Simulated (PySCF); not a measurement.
# 1-Chloro-1,1-Difluoroethane (C2H3ClF2): spin-spin couplings and electronic excitations at several levels of theory

Aim: compute the spin-spin couplings and electronic excitations of 1-Chloro-1,1-Difluoroethane (C2H3ClF2) (`CC(F)(F)Cl`) at several levels, and see how far they spread and what each costs.

The runs use PySCF 2.14.0, with density-fitted response routines of our own; the level of theory stands in each step. All values are computed, except where a source is named. Atoms count from 0, in the outputs and in this text.

**Experimental background.**

NIST CCCBDB Release 22 (SRD 101), experimental dipoles reports, for the gas: dipole moment 2.14 D.

How close the calculation comes is told below.

### 1 The molecule as given

8 atoms, charge 0, multiplicity 1; geometry from: MMFF94s.

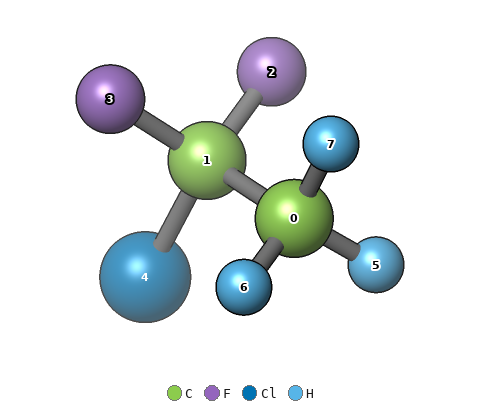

The starting geometry (carbon green, fluorine purple, chlorine blue, hydrogen blue), atoms numbered; sticks join atoms by distance.

### 2 Geometry optimisation at PBE0-D3(BJ)/def2-SVP

The job: settings as JSON, then the geometry in Å.

```
{"job": {"xc": "PBE0", "basis": "def2-SVP", "d3": "d3bj", "grid": 1, "kind": "geom"}, "charge": 0, "multiplicity": 1}
C     -0.779951    -0.193358    -0.025441
C      0.675874     0.200533     0.073345
F      1.185701    -0.246575     1.248219
F      0.777268     1.553143     0.091313
Cl     1.616638    -0.451994    -1.273871
H     -0.902420    -1.280560     0.007093
H     -1.237186     0.194551    -0.941152
H     -1.335924     0.224260     0.820494
```

The program printed:

```text
step   0  E = -737.12700420  max force = 0.016435
step   1  E = -737.12732888  max force = 0.008701
step   2  E = -737.12789822  max force = 0.003013
step   3  E = -737.12808072  max force = 0.001475
step   4  E = -737.12830369  max force = 0.001875
step   5  E = -737.12838965  max force = 0.002103
step   6  E = -737.12842799  max force = 0.001071
step   7  E = -737.12843026  max force = 0.000280
optimisation converged
```

It took 14 s on 1 thread, shared host.

Step by step:

```
step  energy from step 0 (eV)  largest force component (eV/Å)
   0                   0.0000                          0.8451
   1                  -0.0088                          0.4474
   2                  -0.0243                          0.1549
   3                  -0.0293                          0.0758
   4                  -0.0354                          0.0964
   5                  -0.0377                          0.1081
   6                  -0.0387                          0.0551
   7                  -0.0388                          0.0144
```

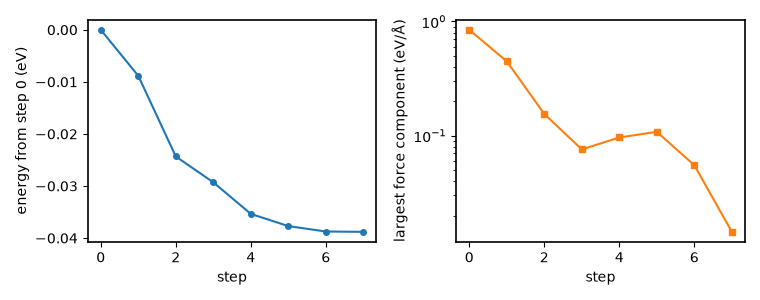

Energy and largest force along the relaxation.

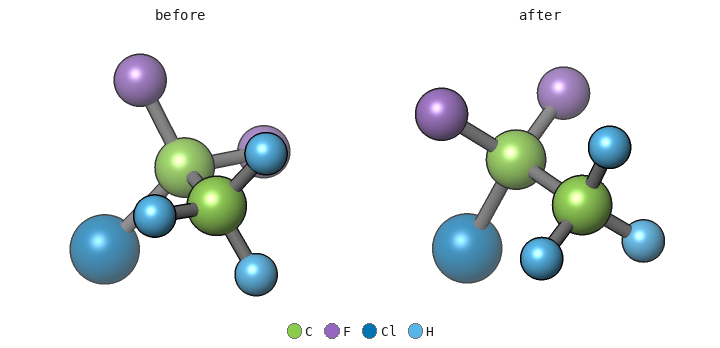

Before and after, at one scale.

Distances of close pairs at the start and the end, largest changes first:

```
  bond  before (Å)  after (Å)  change (Å)
C1–Cl4       1.768      1.788      +0.020
 C1–F3       1.357      1.338      -0.019
 C1–F2       1.357      1.339      -0.018
 C0–C1       1.511      1.501      -0.010
 C0–H7       1.095      1.099      +0.004
 C0–H6       1.095      1.097      +0.002
 C0–H5       1.095      1.097      +0.002
```

The next job starts from the end point, and lists it.

```
                         at the end point                value
  point group (found at 0.08 Å tolerance)                   Cs
rotational constants (GHz, main isotopes)  5.280, 3.242, 3.154
                        dipole moment (D)                 2.10
```

### 3 Spin-spin couplings: B3LYP/cc-pVTZ

The job: settings as JSON, then the geometry in Å.

```
{"job": {"kind": "j", "xc": "B3LYP", "basis": "cc-pVTZ"}, "charge": 0, "multiplicity": 1}
C     -0.701620    -0.371525     0.193289
C      0.559815     0.379710    -0.118742
F      1.190791     0.746137     1.003701
F      0.292925     1.496372    -0.805127
Cl     1.690582    -0.607036    -1.089881
H     -0.466932    -1.274849     0.769169
H     -1.208547    -0.651646    -0.738179
H     -1.357016     0.282831     0.785776
```

Level: B3LYP/cc-pVTZ indirect spin-spin coupling, non-relativistic, gas phase.

The program printed:

```text
coarse grid: 7832 points
cycle   1  E = -737.9338559289  dE =  6.180e-01  |g| = 8.229e-01  |ddm| = 5.249e+00
cycle   2  E = -737.7605390761  dE =  1.733e-01  |g| = 1.359e+00  |ddm| = 2.420e+00
cycle   3  E = -738.0487866156  dE = -2.882e-01  |g| = 8.504e-02  |ddm| = 1.492e+00
cycle   4  E = -738.0501454572  dE = -1.359e-03  |g| = 3.993e-02  |ddm| = 2.005e-01
cycle   5  E = -738.0504995104  dE = -3.541e-04  |g| = 5.483e-03  |ddm| = 6.470e-02
cycle   6  E = -738.0505060866  dE = -6.576e-06  |g| = 1.255e-03  |ddm| = 1.003e-02
final grid: 73488 points
cycle   7  E = -738.0541905437  dE = -5.065e-05  |g| = 7.908e-03  |ddm| = 5.761e-02
cycle   8  E = -738.0541800508  dE =  1.049e-05  |g| = 1.122e-02  |ddm| = 2.250e-02
cycle   9  E = -738.0542004017  dE = -2.035e-05  |g| = 1.013e-03  |ddm| = 1.309e-02
cycle  10  E = -738.0542005824  dE = -1.807e-07  |g| = 2.269e-04  |ddm| = 1.434e-03
cycle  11  E = -738.0542005933  dE = -1.094e-08  |g| = 5.600e-05  |ddm| = 4.113e-04
cycle  12  E = -738.0542005940  dE = -6.546e-10  |g| = 1.190e-05  |ddm| = 9.964e-05
converged SCF energy = -738.0542005940

Indirect spin-spin couplings (Hz)
  i      j    bonds     total        FC       PSO       DSO        SD
  0 C    1 C    1     53.130    53.438    -1.549     0.352     0.889
  0 C    2 F    2     26.859    30.882    -4.509    -0.021     0.507
  0 C    3 F    2     27.066    31.120    -4.526    -0.020     0.493
  0 C    5 H    1    123.845   121.783     1.125     0.799     0.139
  0 C    6 H    1    123.797   121.734     1.125     0.799     0.138
  0 C    7 H    1    119.706   117.620     1.162     0.800     0.124
  1 C    2 F    1   -341.041  -317.196   -32.241     1.310     7.086
  1 C    3 F    1   -340.703  -316.618   -32.415     1.310     7.019
  1 C    5 H    2     -3.900    -4.077    -0.209     0.248     0.139
  1 C    6 H    2     -3.918    -4.095    -0.211     0.250     0.139
  1 C    7 H    2     -4.944    -5.110    -0.166     0.232     0.099
  2 F    3 F    2     68.820    25.727    -5.947    -0.368    49.407
  2 F    5 H    3     -0.505    -0.071    -0.092    -0.015    -0.328
  2 F    6 H    3     28.535    30.366     0.340    -2.111    -0.060
  2 F    7 H    3      2.657     3.245    -0.185    -0.008    -0.396
  3 F    5 H    3     28.714    30.546     0.341    -2.113    -0.060
  3 F    6 H    3     -0.488    -0.055    -0.093    -0.013    -0.327
  3 F    7 H    3      2.804     3.410    -0.207     0.003    -0.401
  5 H    6 H    2    -11.664   -12.154     2.363    -2.236     0.364
  5 H    7 H    2    -11.012   -11.439     2.323    -2.248     0.352
  6 H    7 H    2    -11.051   -11.481     2.318    -2.242     0.353
```

It took 18 s on 1 thread, shared host.

This basis has no tight s functions, so the Fermi-contact terms are rough.

A choice of the couplings up to four bonds, sorted by the number of bonds, with means over like pairs; isotopes 13C, 19F, 1H:

```
 pair  bonds  J (Hz)  Fermi contact (Hz)
C1–F2      1  -340.9              -316.9
C0–H5      1   122.4               120.4
C0–C1      1    53.1                53.4
F2–F3      2    68.8                25.7
C0–F2      2    27.0                31.0
H5–H6      2   -11.2               -11.7
C1–H5      2    -4.3                -4.4
F2–H5      3    10.3                11.2
```

The response was solved for the nuclei of C, F, H alone, so couplings that need other nuclei can be missing.

Quadrupole couplings from the field gradients of the same density:

```
atom  isotope  eQq/h (MHz)     η
 Cl4     35Cl        -69.4  0.02
```

### 4 J couplings: B3LYP/6-31G*

The job, as its differences from that of step 3:

```diff
@@ -1,2 +1,2 @@
-{"job": {"kind": "j", "xc": "B3LYP", "basis": "cc-pVTZ"}, "charge": 0, "multiplicity": 1}
+{"job": {"kind": "j", "xc": "B3LYP", "basis": "6-31G*"}, "charge": 0, "multiplicity": 1}
 C     -0.701620    -0.371525     0.193289
```

Method: B3LYP/6-31G* indirect spin-spin coupling, non-relativistic, gas phase.

The program printed:

```text
coarse grid: 7832 points
cycle   1  E = -737.7871480006  dE =  6.307e-01  |g| = 8.263e-01  |ddm| = 2.605e+00
cycle   2  E = -737.6158922704  dE =  1.713e-01  |g| = 1.319e+00  |ddm| = 1.352e+00
cycle   3  E = -737.9132060101  dE = -2.973e-01  |g| = 7.919e-02  |ddm| = 8.367e-01
cycle   4  E = -737.9146016725  dE = -1.396e-03  |g| = 2.929e-02  |ddm| = 9.682e-02
cycle   5  E = -737.9148030361  dE = -2.014e-04  |g| = 5.387e-03  |ddm| = 2.687e-02
cycle   6  E = -737.9148103736  dE = -7.338e-06  |g| = 7.348e-04  |ddm| = 6.981e-03
final grid: 73488 points
cycle   7  E = -737.8918569612  dE = -9.614e-06  |g| = 6.782e-03  |ddm| = 1.238e-02
cycle   8  E = -737.8918486590  dE =  8.302e-06  |g| = 9.669e-03  |ddm| = 1.139e-02
cycle   9  E = -737.8918657350  dE = -1.708e-05  |g| = 7.198e-04  |ddm| = 6.580e-03
cycle  10  E = -737.8918658502  dE = -1.152e-07  |g| = 9.839e-05  |ddm| = 6.876e-04
cycle  11  E = -737.8918658521  dE = -1.862e-09  |g| = 3.245e-05  |ddm| = 1.009e-04
cycle  12  E = -737.8918658524  dE = -2.705e-10  |g| = 4.786e-06  |ddm| = 4.011e-05
converged SCF energy = -737.8918658524

Indirect spin-spin couplings (Hz)
  i      j    bonds     total        FC       PSO       DSO        SD
  0 C    1 C    1     70.536    70.703    -1.279     0.350     0.761
  0 C    2 F    2     25.733    28.749    -3.563     0.000     0.547
  0 C    3 F    2     25.886    28.930    -3.578     0.001     0.533
  0 C    5 H    1    148.959   147.199     0.737     0.863     0.159
  0 C    6 H    1    148.923   147.164     0.738     0.864     0.157
  0 C    7 H    1    146.389   144.614     0.770     0.864     0.141
  1 C    2 F    1   -279.666  -259.972   -26.404     1.415     5.295
  1 C    3 F    1   -279.268  -259.375   -26.547     1.416     5.239
  1 C    5 H    2     -2.779    -2.993    -0.151     0.254     0.111
  1 C    6 H    2     -2.791    -3.006    -0.152     0.256     0.111
  1 C    7 H    2     -3.692    -3.896    -0.097     0.237     0.063
  2 F    3 F    2    156.658    98.451     8.890    -0.176    49.493
  2 F    5 H    3      0.753     1.127    -0.134     0.049    -0.289
  2 F    6 H    3     29.101    31.150    -0.052    -2.040     0.043
  2 F    7 H    3      3.813     4.305    -0.209     0.057    -0.340
  3 F    5 H    3     29.306    31.356    -0.051    -2.042     0.043
  3 F    6 H    3      0.826     1.199    -0.135     0.051    -0.289
  3 F    7 H    3      3.983     4.487    -0.229     0.068    -0.343
  5 H    6 H    2    -15.668   -15.156     1.289    -2.108     0.308
  5 H    7 H    2    -15.226   -14.655     1.248    -2.121     0.302
  6 H    7 H    2    -15.265   -14.698     1.245    -2.115     0.303
```

It took 5.6 s on 1 thread, shared host.

The basis is not made for couplings: without tight functions at the nuclei these values are rough.

This run: J(C1,F2) -279.5 Hz, J(F2,F3) 156.7 Hz, J(C0,H5) 148.1 Hz (means over like pairs).

### 5 Excited states and response: HF/def2-SVPD

The job, as its differences from that of step 4:

```diff
@@ -1,2 +1,2 @@
-{"job": {"kind": "j", "xc": "B3LYP", "basis": "6-31G*"}, "charge": 0, "multiplicity": 1}
+{"job": {"kind": "uv", "xc": "HF", "basis": "def2-SVPD", "ip": true}, "charge": 0, "multiplicity": 1}
 C     -0.701620    -0.371525     0.193289
```

With the program's defaults for keys left out, this is: TDDFT HF/def2-SVPD, vertical, gas phase, core orbitals frozen in the response.

The program printed:

```text
final grid: 73488 points
cycle   1  E = -735.3567338044  dE =  8.237e-01  |g| = 8.370e-01  |ddm| = 3.208e+00
cycle   2  E = -735.4640027079  dE = -1.073e-01  |g| = 5.471e-01  |ddm| = 1.722e+00
cycle   3  E = -735.5206577067  dE = -5.665e-02  |g| = 5.670e-02  |ddm| = 7.205e-01
cycle   4  E = -735.5221081928  dE = -1.450e-03  |g| = 1.687e-02  |ddm| = 2.121e-01
cycle   5  E = -735.5222140464  dE = -1.059e-04  |g| = 5.291e-03  |ddm| = 4.769e-02
cycle   6  E = -735.5222279570  dE = -1.391e-05  |g| = 1.326e-03  |ddm| = 1.966e-02
cycle   7  E = -735.5222292950  dE = -1.338e-06  |g| = 3.636e-04  |ddm| = 6.633e-03
cycle   8  E = -735.5222293971  dE = -1.021e-07  |g| = 9.545e-05  |ddm| = 1.800e-03
cycle   9  E = -735.5222294037  dE = -6.597e-09  |g| = 2.660e-05  |ddm| = 4.483e-04
cycle  10  E = -735.5222294042  dE = -4.518e-10  |g| = 8.405e-06  |ddm| = 1.159e-04
converged SCF energy = -735.5222294042

Static polarisability (au): isotropic 39.105, principal 35.307 36.355 45.653

Singlet excitations
state   eV       nm        f      main configurations
  1   8.5703    144.7   0.00575   H->L+1 0.30, H->L+9 0.18, H->L+10 0.16
  2   8.6656    143.1   0.00001   H-1->L+1 0.30, H-1->L+9 0.20, H-1->L+10 0.16
  3  10.4274    118.9   0.10289   H->L 0.60, H->L+4 0.23
  4  10.5358    117.7   0.08750   H-1->L 0.57, H-1->L+4 0.25
  5  11.1835    110.9   0.45607   H-2->L+1 0.24, H-2->L+4 0.13, H-2->L+10 0.12
  6  11.5288    107.5   0.00176   H->L+3 0.68, H-1->L+2 0.10, H->L+6 0.09
  7  11.5534    107.3   0.01927   H-1->L+3 0.34, H->L+2 0.30, H->L+5 0.13
  8  11.6923    106.0   0.00528   H-1->L+2 0.49, H-1->L+5 0.19, H->L+3 0.14
  9  11.7861    105.2   0.09923   H->L+1 0.43, H->L 0.11, H-2->L 0.09
 10  12.0535    102.9   0.02456   H-1->L+3 0.36, H->L+2 0.27, H-2->L+1 0.08

Triplet excitations (Tamm-Dancoff, eV): 7.5505 7.6289 8.7721 9.9958
Vertical ionisation energy (delta-SCF) = 11.2091 eV
```

It took 5.1 s on 1 thread, shared host.

Frontier orbitals and where they lie:

```
orbital      eV                       atoms
 HOMO−3  -15.96   C0 41 %, H7 14 %, H6 10 %
 HOMO−2  -14.63  Cl4 40 %, C1 17 %, F3 13 %
 HOMO−1  -13.06            Cl4 86 %, C1 6 %
   HOMO  -12.90    Cl4 82 %, C1 7 %, C0 7 %
   LUMO    2.57  Cl4 30 %, C0 27 %, H7 10 %
 LUMO+1    2.95    Cl4 72 %, C0 8 %, H5 5 %
 LUMO+2    3.54  Cl4 50 %, F3 15 %, F2 15 %
```

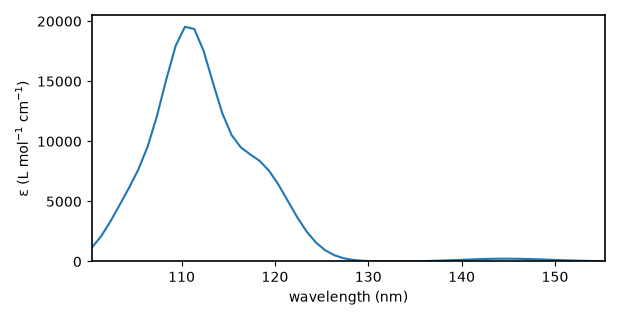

Absorption spectrum: each of the 10 states is a Gaussian band of 0.4 eV half-width at 1/e. Beyond the last state computed it falls off for lack of states.

Ground-state properties from the same run:

```
           property  computed  measured
  dipole moment (D)      2.38      2.14
polarisability (Å³)      5.79         –
 HOMO–LUMO gap (eV)     15.47         –
      −ε(HOMO) (eV)     12.90         –
```

Measured: gas; NIST CCCBDB Release 22 (SRD 101), experimental dipoles.

### 6 Excited states and response: LDA/def2-SVPD

The job, as its differences from that of step 5:

```diff
@@ -1,2 +1,2 @@
-{"job": {"kind": "uv", "xc": "HF", "basis": "def2-SVPD", "ip": true}, "charge": 0, "multiplicity": 1}
+{"job": {"kind": "uv", "xc": "LDA", "basis": "def2-SVPD", "ip": true}, "charge": 0, "multiplicity": 1}
 C     -0.701620    -0.371525     0.193289
```

With the program's defaults for keys left out, this is: TDDFT LDA/def2-SVPD, vertical, gas phase, core orbitals frozen in the response.

The program printed:

```text
coarse grid: 7832 points
cycle   1  E = -733.9754145186  dE =  5.166e-01  |g| = 6.801e-01  |ddm| = 3.471e+00
cycle   2  E = -733.7585372409  dE =  2.169e-01  |g| = 1.304e+00  |ddm| = 1.746e+00
cycle   3  E = -734.0630616334  dE = -3.045e-01  |g| = 1.247e-01  |ddm| = 1.138e+00
cycle   4  E = -734.0664211795  dE = -3.360e-03  |g| = 4.226e-02  |ddm| = 1.715e-01
cycle   5  E = -734.0668076688  dE = -3.865e-04  |g| = 8.243e-03  |ddm| = 5.159e-02
cycle   6  E = -734.0668243887  dE = -1.672e-05  |g| = 1.875e-03  |ddm| = 1.575e-02
cycle   7  E = -734.0668250166  dE = -6.279e-07  |g| = 4.391e-04  |ddm| = 2.652e-03
final grid: 73488 points
cycle   8  E = -734.1283640467  dE = -3.054e-05  |g| = 4.039e-03  |ddm| = 4.689e-02
cycle   9  E = -734.1283570816  dE =  6.965e-06  |g| = 7.407e-03  |ddm| = 8.560e-03
cycle  10  E = -734.1283670375  dE = -9.956e-06  |g| = 6.279e-04  |ddm| = 5.939e-03
cycle  11  E = -734.1283671071  dE = -6.967e-08  |g| = 1.820e-04  |ddm| = 7.036e-04
cycle  12  E = -734.1283671143  dE = -7.193e-09  |g| = 4.555e-05  |ddm| = 2.285e-04
cycle  13  E = -734.1283671146  dE = -3.079e-10  |g| = 2.092e-05  |ddm| = 5.537e-05
converged SCF energy = -734.1283671146

Static polarisability (au): isotropic 44.500, principal 39.910 41.844 51.746

Singlet excitations
state   eV       nm        f      main configurations
  1   7.3314    169.1   0.00734   H->L 0.99
  2   7.3754    168.1   0.00034   H-1->L 0.99
  3   8.0654    153.7   0.03605   H->L+1 1.00
  4   8.1005    153.1   0.01938   H-1->L+1 1.00
  5   8.5139    145.6   0.07492   H-2->L 0.87
  6   8.8907    139.5   0.00032   H-3->L 1.00
  7   9.1129    136.1   0.00052   H->L+2 0.99
  8   9.2027    134.7   0.03977   H-2->L+1 0.46, H-1->L+2 0.42, H->L+3 0.10
  9   9.2073    134.7   0.01050   H-2->L+1 0.54, H-1->L+2 0.36, H->L+3 0.09
 10   9.2649    133.8   0.04436   H->L+3 0.75, H-1->L+2 0.13, H-4->L 0.08

Triplet excitations (Tamm-Dancoff, eV): 6.6750 6.7225 7.7939 7.9767
Vertical ionisation energy (delta-SCF) = 11.9878 eV
```

Wall time 33 s (1 thread, shared host).

This run: HOMO -8.05 eV, LUMO -1.11 eV; lowest singlet 7.33 eV.

### 7 Ultraviolet spectrum: PBE/def2-SVPD

The job, as its differences from that of step 6:

```diff
@@ -1,2 +1,2 @@
-{"job": {"kind": "uv", "xc": "LDA", "basis": "def2-SVPD", "ip": true}, "charge": 0, "multiplicity": 1}
+{"job": {"kind": "uv", "xc": "PBE", "basis": "def2-SVPD", "ip": true}, "charge": 0, "multiplicity": 1}
 C     -0.701620    -0.371525     0.193289
```

Level: TDDFT PBE/def2-SVPD, vertical, gas phase, core orbitals frozen in the response.

The program printed:

```text
coarse grid: 7832 points
cycle   1  E = -736.9016377243  dE =  5.277e-01  |g| = 7.060e-01  |ddm| = 3.509e+00
cycle   2  E = -736.6705177126  dE =  2.311e-01  |g| = 1.354e+00  |ddm| = 1.783e+00
cycle   3  E = -736.9941580187  dE = -3.236e-01  |g| = 1.222e-01  |ddm| = 1.180e+00
cycle   4  E = -736.9974967191  dE = -3.339e-03  |g| = 4.024e-02  |ddm| = 1.748e-01
cycle   5  E = -736.9978509594  dE = -3.542e-04  |g| = 8.150e-03  |ddm| = 4.877e-02
cycle   6  E = -736.9978674747  dE = -1.652e-05  |g| = 1.686e-03  |ddm| = 1.544e-02
cycle   7  E = -736.9978680542  dE = -5.795e-07  |g| = 2.800e-04  |ddm| = 2.653e-03
final grid: 73488 points
cycle   8  E = -737.1073136022  dE = -2.108e-05  |g| = 1.159e-02  |ddm| = 5.972e-02
cycle   9  E = -737.1072494634  dE =  6.414e-05  |g| = 2.183e-02  |ddm| = 2.845e-02
cycle  10  E = -737.1073405640  dE = -9.110e-05  |g| = 1.643e-03  |ddm| = 1.897e-02
cycle  11  E = -737.1073411360  dE = -5.719e-07  |g| = 2.705e-04  |ddm| = 1.842e-03
cycle  12  E = -737.1073411521  dE = -1.615e-08  |g| = 6.683e-05  |ddm| = 3.906e-04
cycle  13  E = -737.1073411531  dE = -9.529e-10  |g| = 1.875e-05  |ddm| = 1.040e-04
converged SCF energy = -737.1073411531

Static polarisability (au): isotropic 44.282, principal 39.739 41.583 51.523

Singlet excitations
state   eV       nm        f      main configurations
  1   7.3653    168.3   0.00799   H->L 0.99
  2   7.3992    167.6   0.00073   H-1->L 0.99
  3   7.9696    155.6   0.03323   H->L+1 1.00
  4   7.9941    155.1   0.01730   H-1->L+1 1.00
  5   8.5132    145.6   0.08638   H-2->L 0.87
  6   8.9458    138.6   0.00015   H-3->L 1.00
  7   9.0689    136.7   0.04186   H-2->L+1 1.00
  8   9.1152    136.0   0.00076   H->L+3 0.88, H-1->L+2 0.10
  9   9.1355    135.7   0.02839   H->L+2 0.87
 10   9.1457    135.6   0.03715   H-1->L+2 0.89, H->L+3 0.10

Triplet excitations (Tamm-Dancoff, eV): 6.6267 6.6638 7.6921 7.8744
Vertical ionisation energy (delta-SCF) = 11.7048 eV
```

Run time: 38 s. Hardware: 1 thread, shared host.

In short: HOMO -7.92 eV, LUMO -0.92 eV; lowest singlet 7.37 eV.

### 8 Ultraviolet spectrum: B3LYP/def2-SVPD

The job, as its differences from that of step 7:

```diff
@@ -1,2 +1,2 @@
-{"job": {"kind": "uv", "xc": "PBE", "basis": "def2-SVPD", "ip": true}, "charge": 0, "multiplicity": 1}
+{"job": {"kind": "uv", "xc": "B3LYP", "basis": "def2-SVPD", "ip": true}, "charge": 0, "multiplicity": 1}
 C     -0.701620    -0.371525     0.193289
```

Method: TDDFT B3LYP/def2-SVPD, vertical, gas phase, core orbitals frozen in the response.

The program printed:

```text
coarse grid: 7832 points
cycle   1  E = -737.4039029167  dE =  5.868e-01  |g| = 7.481e-01  |ddm| = 3.404e+00
cycle   2  E = -737.2546490521  dE =  1.493e-01  |g| = 1.208e+00  |ddm| = 1.799e+00
cycle   3  E = -737.5103926937  dE = -2.557e-01  |g| = 7.335e-02  |ddm| = 1.113e+00
cycle   4  E = -737.5114689290  dE = -1.076e-03  |g| = 3.136e-02  |ddm| = 1.206e-01
cycle   5  E = -737.5116982895  dE = -2.294e-04  |g| = 4.391e-03  |ddm| = 3.653e-02
cycle   6  E = -737.5117027673  dE = -4.478e-06  |g| = 1.237e-03  |ddm| = 8.411e-03
final grid: 73488 points
cycle   7  E = -737.5952643434  dE = -2.134e-05  |g| = 6.097e-03  |ddm| = 4.428e-02
cycle   8  E = -737.5952579893  dE =  6.354e-06  |g| = 8.699e-03  |ddm| = 1.180e-02
cycle   9  E = -737.5952708555  dE = -1.287e-05  |g| = 6.757e-04  |ddm| = 6.629e-03
cycle  10  E = -737.5952709490  dE = -9.346e-08  |g| = 1.136e-04  |ddm| = 9.555e-04
cycle  11  E = -737.5952709516  dE = -2.640e-09  |g| = 4.084e-05  |ddm| = 1.724e-04
cycle  12  E = -737.5952709520  dE = -3.939e-10  |g| = 9.005e-06  |ddm| = 6.552e-05
converged SCF energy = -737.5952709520

Static polarisability (au): isotropic 42.739, principal 38.436 40.020 49.762

Singlet excitations
state   eV       nm        f      main configurations
  1   7.5782    163.6   0.00672   H->L 0.98
  2   7.6394    162.3   0.00038   H-1->L 0.98
  3   8.6273    143.7   0.04794   H->L+1 0.97
  4   8.6928    142.6   0.02998   H-1->L+1 0.97
  5   9.2547    134.0   0.13596   H-2->L 0.86
  6   9.6865    128.0   0.04498   H->L+2 0.84
  7   9.7390    127.3   0.03887   H-1->L+2 0.92
  8   9.8189    126.3   0.00238   H->L+4 0.91
  9   9.8779    125.5   0.05022   H-2->L+1 0.96
 10   9.9022    125.2   0.00617   H-1->L+4 0.58, H->L+3 0.35

Triplet excitations (Tamm-Dancoff, eV): 6.8128 6.8665 8.1356 8.4994
Vertical ionisation energy (delta-SCF) = 12.0154 eV
```

Run time: 22 s. Hardware: 1 thread, shared host.

Key values: HOMO -9.13 eV, LUMO -0.18 eV; lowest singlet 7.58 eV.

[end of part 1 of 2]
